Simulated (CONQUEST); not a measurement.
## Single-point calculation of Y

- system: Y (2 atoms in the cell)
- method: Kohn-Sham DFT of a periodic cell, BP86, PseudoDojo NC PBE, no spin polarisation (CONQUEST 1.3)

The structure derives from a Materials Project entry. It belongs to a series of runs on one base structure; here: volume scaled by 1.08.

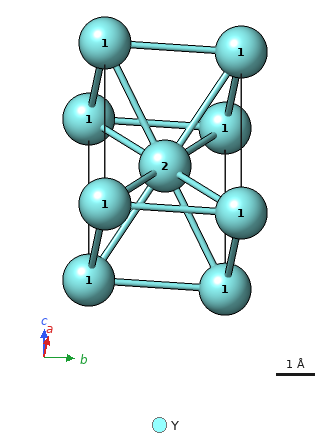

**Figure 1.** The input geometry (ball-and-stick view of the cell of the calculation, seen at an oblique angle; atoms are numbered from 1 in the order of the input). Near neighbours in the crystal (not all of them lie inside the picture): Y has 12 Y at 3.70 Å.

Summary

```csv
quantity,value
outcome,converged
space group (tolerance 0.01 Å),Fm-3m (225)
electrons treated,22
free energy,−2222.4877 eV
Fermi energy,−5.350 eV
gap on the k-point mesh,none (metallic)
pressure,−3.54 GPa
largest force (length of the vector),under 0.001 eV/Å
hardware,"1 thread of AMD EPYC (Zen 5), 64 GiB of memory available, shared host"
wall time,22 s
peak memory,0.79 GiB
```

Remarks

Further notes kept with the run: read_and_write: Functional in input file differs to pseudopotential but proceeding: -106132 101. Points of doubt noted for this run: potential of other functional.

The input
```
IO.Title Y
IO.Coordinates coords.dat
IO.FractionalAtomicCoords F
IO.Iprint 2
IO.Iprint_init 1
General.NumberOfSpecies 1
General.PseudopotentialType hamann
General.FunctionalType -106132
General.DifferentFunctional T
AtomMove.TypeOfRun static
AtomMove.FullStress T
Grid.GridCutoff 120
DM.SolutionMethod diagon
Diag.MPMesh T
Diag.GammaCentred T
Diag.MPMeshX 5
Diag.MPMeshY 5
Diag.MPMeshZ 3
Diag.kT 0.00099223
minE.SCTolerance 1e-6
SC.MaxIters 100
IO.AtomChargeOutput T
IO.DumpChargeDensity T
IO.DumpTotPot T
%block ChemicalSpeciesLabel
1 88.910 Y
%endblock
```

Command:
```bash
Conquest
```

The program's output
```
Simulation cell dimensions:     6.9974 a0 x     6.9974 a0 x     9.8958 a0

      Atomic coordinates (a0)
         Atom         X         Y         Z  Species
            1    0.0000    0.0000    0.0000        1
            2    3.4987    3.4987    4.9479        1

         Monkhorst-Pack mesh:   5 x   5 x   3 gamma-centred
        This calculation includes non-local pseudopotentials,
         with a maximum core radius of      8.94382930

    Job title: Y
    Job to be run: static calculation

    Ground state search:
      Support functions represented with PAO basis
      1:1 PAO to SF mapping
      Non-spin-polarised electrons
      Solving for the K matrix using diagonalisation
      Using Fermi-Dirac smearing

    Integration grid size:     36 x   36 x   60

    Integration grid spacing:  0.194 a0 x 0.194 a0 x 0.165 a0

    Number of species:  1
    --------------------------------------------------------
    |   #  mass (au)  Charge (e)  SF Rad (a0)  NSF  Label  |
    --------------------------------------------------------
    |   1     88.910      11.000        9.330   19  Y      |
    --------------------------------------------------------
          SCF tolerance:                 0.00000100
          SCF iterations:               100

    LibXC version:  6. 2. 2
    Using the GGA functional Becke 88
    Using the GGA functional Perdew 86

           radial cut-off to be used is taken to be max PAO cut-off radius for this species:    8.943829

           greatest ang. mom. for making density from PAOs:  2
    Minimum blocs/proc is     1215. Maximum blocs/proc is     1215
    set_atom_dens: In set_atomic_density, electrons :      22.000000000000
 matrix_size & matrix_size_padH =           38          38

    Screened ion int: energy:     -59.205464720227 Ha

    new_SC_potl: Starting.  Tolerance:  0.10000E-05

    PulayMixSC: Starting Pulay mixing, A_up =  0.500 A_dn =  0.500
    PulayMixSC: Spin non-polarised calculation.
          Harris-Foulkes Energy            :       -81.678153677256006 Ha
          GroundState Energy (E-(1/2)TS)   :       -81.678456471760327 Ha
          Free Energy (E-TS)               :       -81.678759266264649 Ha
          DFT Total Energy                 :       -81.671784360907623 Ha
          Total number of electrons        :        22.000000000000352
    PulayMixSC: Pulay iteration     1 residual:              0.15509E-02
          Harris-Foulkes Energy            :       -81.674489563967242 Ha
          GroundState Energy (E-(1/2)TS)   :       -81.674741037266415 Ha
          Free Energy (E-TS)               :       -81.674992510565588 Ha
          DFT Total Energy                 :       -81.674285910694920 Ha
          Total number of electrons        :        22.000052217469676
    PulayMixSC: Pulay iteration     2 residual:              0.42678E-03
          Harris-Foulkes Energy            :       -81.674422264266369 Ha
          GroundState Energy (E-(1/2)TS)   :       -81.674659418540585 Ha
          Free Energy (E-TS)               :       -81.674896572814788 Ha
          DFT Total Energy                 :       -81.674440520292819 Ha
          Total number of electrons        :        22.000084961081953
    PulayMixSC: Pulay iteration     3 residual:              0.12521E-03
          Harris-Foulkes Energy            :       -81.674443009745318 Ha
          GroundState Energy (E-(1/2)TS)   :       -81.674679092808020 Ha
          Free Energy (E-TS)               :       -81.674915175870723 Ha
          DFT Total Energy                 :       -81.674443014382575 Ha
          Total number of electrons        :        22.000104044100429
    PulayMixSC: Pulay iteration     4 residual:              0.50567E-05
          Harris-Foulkes Energy            :       -81.674443434309296 Ha
          GroundState Energy (E-(1/2)TS)   :       -81.674679439518343 Ha
          Free Energy (E-TS)               :       -81.674915444727375 Ha
          DFT Total Energy                 :       -81.674443435862202 Ha
          Total number of electrons        :        22.000102586775242
    PulayMixSC: Pulay iteration     5 residual:              0.17327E-05
          Harris-Foulkes Energy            :       -81.674443412580615 Ha
          GroundState Energy (E-(1/2)TS)   :       -81.674679402825291 Ha
          Free Energy (E-TS)               :       -81.674915393069966 Ha
          DFT Total Energy                 :       -81.674443412583230 Ha
          Total number of electrons        :        22.000102720092215
    PulayMixSC: Pulay iteration     6 residual:              0.12718E-06
    PulayMixSC: Reached SCF tolerance of  0.12718E-06 after      6 iterations
      | Number of electrons      =        22.000103
      |* band energy as 2Tr[K.H] =       -20.989062512967259 Ha
      |  screened ion-ion energy =       -59.205464720227390 Ha
      |  Ha correction           =         0.459307581502587 Ha
      |  XC correction           =        -1.939223909601199 Ha
      | GS Energy as E-(1/2)TS   =       -81.674679402825291 Ha
      | Free Energy as E-TS      =       -81.674915393069966 Ha
      |* Harris-Foulkes energy   =       -81.674443412580615 Ha
      |* DFT total energy        =       -81.674443412583230 Ha
      |  estimated accuracy      =         0.000000000002615 Ha

    force: Forces on atoms (Ha/a0)
    force:  Atom   X              Y              Z
    force:     1   0.0000000000   0.0000000000   0.0000000002
    force:     2  -0.0000000001  -0.0000000001  -0.0000000001

    force: Maximum force :        0.00000000(Ha/a0) on atom         1 in z direction
    force: Force Residual:        0.00000000 Ha/a0
    force: Total stress:          3.68358445    -0.00000000     0.00000000 GPa
                             0.00000000     3.68358445     0.00000000
                             0.00000000     0.00000000     3.24886136
    force: Average pressure:     -3.53867675 GPa

    force: Finished force
    get_E_and_F: Change in energy during last step of electronic optimisation:  0.21729E-07

    BIBLIOGRAPHY: Please consider citing the following references in the conquest.bib file

    CONQUEST:         Bowler2002pt, Miyazaki2004, Nakata2020
    Basis:            Bowler2019
    DM:               Bowler:2006xr
    Pseudopotentials: Hamann2013, Bowler2019
    XC references from LibXC:

    Warnings written to file Conquest_warnings; please check
```

File coords.dat
```
    6.9973607663     0.0000000000     0.0000000000
    0.0000000000     6.9973607663     0.0000000000
    0.0000000000     0.0000000000     9.8957624953
2
  0.0000000000   0.0000000000   0.0000000000 1 T T T
  3.4986803832   3.4986803832   4.9478812476 1 T T T
```
